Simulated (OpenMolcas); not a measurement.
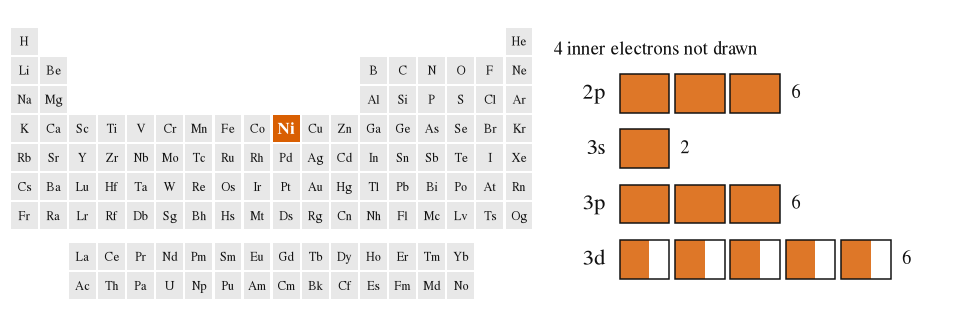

Left, the place of nickel in the periodic table; right, the outer shells of the leading configuration of the lowest level: a box for each of the 2l + 1 orbitals, shaded by the share of the shell that is filled, with the electron count at the right.

Run report: Ni⁴⁺, multiconfigurational calculation (part 1 of 2)

System: Ni⁴⁺, among 8 point charges of −1.6 e at 1.72 Å, cube (Oh), whose field is part of the energies.
Method: state-averaged CASSCF, active space 6 electrons in the shell 3d, basis ANO-RCC-VTZP, DKH2 scalar Hamiltonian, spin-orbit coupling by RASSI with atomic mean-field integrals (OpenMolcas).

**Input file**
```
&GATEWAY
Coord
1

Ni 0.0 0.0 0.0
Basis=ANO-RCC-VTZP
Group=XYZ
NoMove
AngMom=0.0 0.0 0.0
AMFI
XField
4 Angstrom 0
0.993042 0.993042 0.993042 -1.600000
0.993042 0.993042 -0.993042 -1.600000
0.993042 -0.993042 0.993042 -1.600000
0.993042 -0.993042 -0.993042 -1.600000
&SEWARD
&RASSCF
FileOrb=start.orb
Symmetry=1
Spin=5
nActEl=6 0 0
Inactive=3 6
Ras2=5 0
CIRoot=5 5 1
SDav=5
CIMx=300
Iter=120 100
PrWF=0.3
OrbListing=Nothing
MaxOrb=0
>>> COPY $Project.JobIph JOB001
&RASSCF
FileOrb=start.orb
Symmetry=1
Spin=3
nActEl=6 0 0
Inactive=3 6
Ras2=5 0
CIRoot=45 45 1
SDav=45
CIMx=300
Iter=120 100
PrWF=0.3
OrbListing=Nothing
MaxOrb=0
>>> COPY $Project.JobIph JOB002
&RASSCF
FileOrb=start.orb
Symmetry=1
Spin=1
nActEl=6 0 0
Inactive=3 6
Ras2=5 0
CIRoot=50 50 1
SDav=50
CIMx=300
Iter=120 100
PrWF=0.3
OrbListing=Nothing
MaxOrb=0
>>> COPY $Project.JobIph JOB003
&RASSI
NrOfJobIphs=3 5 45 50
1 2 3 4 5
1 2 3 4 5 6 7 8 9 10 11 12 13 14 15 16 17 18 19 20 21 22 23 24 25 26 27
28 29 30 31 32 33 34 35 36 37 38 39 40 41 42 43 44 45
1 2 3 4 5 6 7 8 9 10 11 12 13 14 15 16 17 18 19 20 21 22 23 24 25 26 27
28 29 30 31 32 33 34 35 36 37 38 39 40 41 42 43 44 45 46 47 48 49 50
IphNames
JOB001
JOB002
JOB003
EJob
SpinOrbit
DIPRint=1.0
SOCoupling=1000.0
Subsets=2
Property=9
'ANGMOM' 1 'ANGMOM' 2 'ANGMOM' 3 'MLTPL  1' 1 'MLTPL  1' 2 'MLTPL  1' 3
'AMFI' 1 'AMFI' 2 'AMFI' 3
SOProperty=3
'ANGMOM' 1 'ANGMOM' 2 'ANGMOM' 3
```

The file start.orb holds starting orbitals from an earlier step. A driver script formed the levels outside the program, from RASSI's spin-orbit matrix and the active-space energies, averaged over the components of each term or state.

Launched with:
```bash
OMP_NUM_THREADS=1 MOLCAS_MEM=1689 MOLCAS_PROJECT=a pymolcas a.inp > a.log  # once for each step of the input, in one work folder
```

**The program's output (extracts)**
```
--- SEWARD ---
Basis set label: NI.ANO-RCC...6S5P3D2F1G.

      Electronic valence basis set:
      ------------------
      Associated Effective Charge  28.000000 au
      Associated Actual Charge     28.000000 au
      Nuclear Model: Point charge

      Shell  nPrim  nBasis  Cartesian Spherical Contaminant
         s      21       6        X
         p      15       5        X
         d      10       3                 X
         f       6       2                 X
         g       4       1                 X
                  Relativistic Douglas-Kroll-Hess integrals:
                    - DKH order of Hamiltonian: 2
                    - DKH order of Properties : 0
                  Atomic mean-field integrals
--- RASSCF ---
Wave function specifications:
      -----------------------------

      Number of closed shell electrons          18
      Number of electrons in active shells       6
      Max number of holes in RAS1 space          0
      Max nr of electrons in RAS3 space          0
      Number of inactive orbitals                9
      Number of active orbitals                  5
      Number of secondary orbitals              45
      Spin quantum number                      2.0
      State symmetry                             1
Orbital specifications:
      -----------------------

      Symmetry species                           1   2
                                                ag  au
      Frozen orbitals                            0   0
      Inactive orbitals                          3   6
      Active orbitals                            5   0
      RAS1 orbitals                              0   0
      RAS2 orbitals                              5   0
      RAS3 orbitals                              0   0
      Secondary orbitals                        22  23
      Deleted orbitals                           0   0
      Number of basis functions                 30  29
      Number of CSFs                             5
      Number of root(s) required                 5
      Iter CI   SX   CI       RASSCF       Energy    max ROT     max BLB   max BLB  Level Ln srch  Step   QN
          iter iter root      energy       change     param      element    value   shift minimum  type update
 Nr of preliminary CI iterations:   1
      Total energies have been shifted. Add                -1000.00 au
        1   1    9    0  -529.88697852    0.00E+00   2.10E-01*   5  13 1  8.55E-01*  0.00   0.00    SX    NO
        2   1   10    0  -530.72037216   -8.33E-01*  4.71E-02    5  11 2  4.12E-01*  0.33   0.00    SX    NO
        3   1    9    0  -530.80368090   -8.33E-02* -2.91E-02    6  12 2 -1.22E-01*  0.12   0.00    SX    NO
        4   1    9    0  -530.81347674   -9.80E-03* -1.28E-02    5  11 2  7.71E-02*  0.23   0.00    SX    NO
        5   1    9    0  -530.81624650   -2.77E-03*  4.29E-03    6  12 2 -3.71E-02*  0.17   0.67    QN   YES
        6   1    6    0  -530.81717743   -9.31E-04*  3.93E-05    1  10 2  3.21E-04*  0.19   1.01    QN   YES
        7   1    5    0  -530.81717755   -1.21E-07* -3.21E-06    3  11 1 -2.37E-05   0.19   1.02    QN   YES
        8   1    3    0  -530.81717755   -5.55E-10  -4.39E-07    3  11 1 -5.11E-06   0.19   1.17    QN   YES
      Convergence after  8 iterations
        9   1    3    0  -530.81717755   -1.25E-11  -4.39E-07    6  12 2  3.12E-07   0.19   1.17    QN   YES
      Natural orbitals and occupation numbers for root  1
      sym 1:   1.000000   1.000000   1.000000   1.000000   2.000000
      Natural orbitals and occupation numbers for root  2
      sym 1:   1.000000   1.000000   2.000000   1.000000   1.000000
      Natural orbitals and occupation numbers for root  3
      sym 1:   1.000000   2.000000   1.000000   1.000000   1.000000
::    RASSCF root number  1 Total energy:  -1530.82432012
::    RASSCF root number  2 Total energy:  -1530.82432012
::    RASSCF root number  3 Total energy:  -1530.81241584
::    RASSCF root number  4 Total energy:  -1530.81241584
::    RASSCF root number  5 Total energy:  -1530.81241584
--- RASSCF ---
Wave function specifications:
      -----------------------------

      Number of closed shell electrons          18
      Number of electrons in active shells       6
      Max number of holes in RAS1 space          0
      Max nr of electrons in RAS3 space          0
      Number of inactive orbitals                9
      Number of active orbitals                  5
      Number of secondary orbitals              45
      Spin quantum number                      1.0
      State symmetry                             1
Orbital specifications:
      -----------------------

      Symmetry species                           1   2
                                                ag  au
      Frozen orbitals                            0   0
      Inactive orbitals                          3   6
      Active orbitals                            5   0
      RAS1 orbitals                              0   0
      RAS2 orbitals                              5   0
      RAS3 orbitals                              0   0
      Secondary orbitals                        22  23
      Deleted orbitals                           0   0
      Number of basis functions                 30  29
      Number of CSFs                            45
      Number of root(s) required                45
      Iter CI   SX   CI       RASSCF       Energy    max ROT     max BLB   max BLB  Level Ln srch  Step   QN
          iter iter root      energy       change     param      element    value   shift minimum  type update
 Nr of preliminary CI iterations:   1
      Total energies have been shifted. Add                -1000.00 au
        1   1    7    0  -530.61318075    0.00E+00   6.86E-03    7  15 1 -2.06E-02*  0.19   0.00    SX    NO
        2   1    8    0  -530.61375379   -5.73E-04*  1.37E-03    6  12 2 -1.41E-02*  0.17   0.00    SX    NO
        3   1    8    0  -530.61381597   -6.22E-05*  9.56E-04    6  12 2  4.92E-03*  0.18   0.00    SX    NO
        4   1    8    0  -530.61383128   -1.53E-05* -4.66E-04    6  12 2 -3.03E-03*  0.18   0.00    SX    NO
        5   1    7    0  -530.61383543   -4.15E-06* -1.65E-04    6  12 2  1.52E-03*  0.18   0.66    QN   YES
        6   1    4    0  -530.61383702   -1.59E-06* -1.04E-06    3  11 1  8.44E-06   0.18   1.00    QN   YES
        7   1    3    0  -530.61383702   -7.89E-11   1.76E-07    3  11 1  1.92E-06   0.18   1.23    QN   YES
      Convergence after  7 iterations
        8   1    3    0  -530.61383702   -4.32E-12   1.76E-07    3  11 1 -9.86E-08   0.18   1.23    QN   YES
      Natural orbitals and occupation numbers for root  1
      sym 1:   0.554703   1.007367   1.640824   1.007817   1.789290
      Natural orbitals and occupation numbers for root  2
      sym 1:   1.006002   0.552547   1.009727   1.649847   1.781878
      Natural orbitals and occupation numbers for root  3
      sym 1:   0.552598   1.005793   1.009929   1.782088   1.649592
::    RASSCF root number  1 Total energy:  -1530.69346658
::    RASSCF root number  2 Total energy:  -1530.69346658
::    RASSCF root number  3 Total energy:  -1530.69346658
::    RASSCF root number  4 Total energy:  -1530.68948959
::    RASSCF root number  5 Total energy:  -1530.68948959
::    RASSCF root number  6 Total energy:  -1530.68313081
::    RASSCF root number  7 Total energy:  -1530.68313081
::    RASSCF root number  8 Total energy:  -1530.68313081
::    RASSCF root number  9 Total energy:  -1530.68161482
::    RASSCF root number 10 Total energy:  -1530.68161482
::    RASSCF root number 11 Total energy:  -1530.68161482
::    RASSCF root number 12 Total energy:  -1530.67159423
::    RASSCF root number 13 Total energy:  -1530.67159423
::    RASSCF root number 14 Total energy:  -1530.67159423
::    RASSCF root number 15 Total energy:  -1530.66900803
::    RASSCF root number 16 Total energy:  -1530.66459871
::    RASSCF root number 17 Total energy:  -1530.66459871
::    RASSCF root number 18 Total energy:  -1530.66459871
::    RASSCF root number 19 Total energy:  -1530.65643373
::    RASSCF root number 20 Total energy:  -1530.65634517
::    RASSCF root number 21 Total energy:  -1530.65634517
::    RASSCF root number 22 Total energy:  -1530.65634517
::    RASSCF root number 23 Total energy:  -1530.65093869
::    RASSCF root number 24 Total energy:  -1530.65093869
::    RASSCF root number 25 Total energy:  -1530.65093869
::    RASSCF root number 26 Total energy:  -1530.65073431
::    RASSCF root number 27 Total energy:  -1530.65073431
::    RASSCF root number 28 Total energy:  -1530.64317368
::    RASSCF root number 29 Total energy:  -1530.64317368
::    RASSCF root number 30 Total energy:  -1530.64317368
--- RASSCF ---
Wave function specifications:
      -----------------------------

      Number of closed shell electrons          18
      Number of electrons in active shells       6
      Max number of holes in RAS1 space          0
      Max nr of electrons in RAS3 space          0
      Number of inactive orbitals                9
      Number of active orbitals                  5
      Number of secondary orbitals              45
      Spin quantum number                      0.0
      State symmetry                             1
Orbital specifications:
      -----------------------

      Symmetry species                           1   2
                                                ag  au
      Frozen orbitals                            0   0
      Inactive orbitals                          3   6
      Active orbitals                            5   0
      RAS1 orbitals                              0   0
      RAS2 orbitals                              5   0
      RAS3 orbitals                              0   0
      Secondary orbitals                        22  23
      Deleted orbitals                           0   0
      Number of basis functions                 30  29
      Number of CSFs                            50
      Number of root(s) required                50
      Iter CI   SX   CI       RASSCF       Energy    max ROT     max BLB   max BLB  Level Ln srch  Step   QN
          iter iter root      energy       change     param      element    value   shift minimum  type update
 Nr of preliminary CI iterations:   1
      Total energies have been shifted. Add                -1000.00 au
        1   1    7    0  -530.51249638    0.00E+00   3.51E-03    8  16 1 -9.27E-03*  0.18   0.00    SX    NO
        2   1    8    0  -530.51264090   -1.45E-04*  6.61E-04    3  11 1  6.01E-03*  0.17   0.00    SX    NO
        3   1    8    0  -530.51265679   -1.59E-05*  4.86E-04    3  11 1 -2.05E-03*  0.17   0.00    SX    NO
        4   1    7    0  -530.51266079   -4.00E-06*  2.38E-04    3  11 1  1.31E-03*  0.17   0.00    SX    NO
        5   1    7    0  -530.51266191   -1.12E-06* -8.50E-05    3  11 1 -6.56E-04*  0.17   0.65    QN   YES
        6   1    4    0  -530.51266235   -4.42E-07* -5.38E-07    3  11 1  4.40E-06   0.17   1.00    QN   YES
        7   1    2    0  -530.51266235   -1.71E-11  -9.97E-08    3  11 1  9.11E-07   0.17   1.26    QN   YES
      Convergence after  7 iterations
        8   1    2    0  -530.51266235    1.36E-12  -9.97E-08    6  15 2 -1.62E-07   0.17   1.26    QN   YES
      Natural orbitals and occupation numbers for root  1
      sym 1:   0.857807   0.683384   1.724055   1.115520   1.619234
      Natural orbitals and occupation numbers for root  2
      sym 1:   0.913334   1.087757   1.619234   0.655620   1.724055
      Natural orbitals and occupation numbers for root  3
      sym 1:   1.687205   0.475344   1.146615   0.871723   1.819113
::    RASSCF root number  1 Total energy:  -1530.62749791
::    RASSCF root number  2 Total energy:  -1530.62749791
::    RASSCF root number  3 Total energy:  -1530.62701278
::    RASSCF root number  4 Total energy:  -1530.62701278
::    RASSCF root number  5 Total energy:  -1530.62701278
::    RASSCF root number  6 Total energy:  -1530.62292954
::    RASSCF root number  7 Total energy:  -1530.61789930
::    RASSCF root number  8 Total energy:  -1530.61789930
::    RASSCF root number  9 Total energy:  -1530.61789930
::    RASSCF root number 10 Total energy:  -1530.61754197
::    RASSCF root number 11 Total energy:  -1530.61689455
::    RASSCF root number 12 Total energy:  -1530.61689455
::    RASSCF root number 13 Total energy:  -1530.61689455
::    RASSCF root number 14 Total energy:  -1530.61124323
::    RASSCF root number 15 Total energy:  -1530.61124323
::    RASSCF root number 16 Total energy:  -1530.61124323
::    RASSCF root number 17 Total energy:  -1530.60490332
::    RASSCF root number 18 Total energy:  -1530.60490332
::    RASSCF root number 19 Total energy:  -1530.59804452
::    RASSCF root number 20 Total energy:  -1530.59804452
::    RASSCF root number 21 Total energy:  -1530.59804452
::    RASSCF root number 22 Total energy:  -1530.59484041
::    RASSCF root number 23 Total energy:  -1530.56865647
::    RASSCF root number 24 Total energy:  -1530.56243314
::    RASSCF root number 25 Total energy:  -1530.56243314
::    RASSCF root number 26 Total energy:  -1530.55104691
::    RASSCF root number 27 Total energy:  -1530.55104691
::    RASSCF root number 28 Total energy:  -1530.55104691
::    RASSCF root number 29 Total energy:  -1530.51542785
::    RASSCF root number 30 Total energy:  -1530.51542785
```

(Continued in part 2.) Outcome of the run: converged.

Timing: the OpenMolcas run behind this needed 20 s on one thread (processor not recorded).
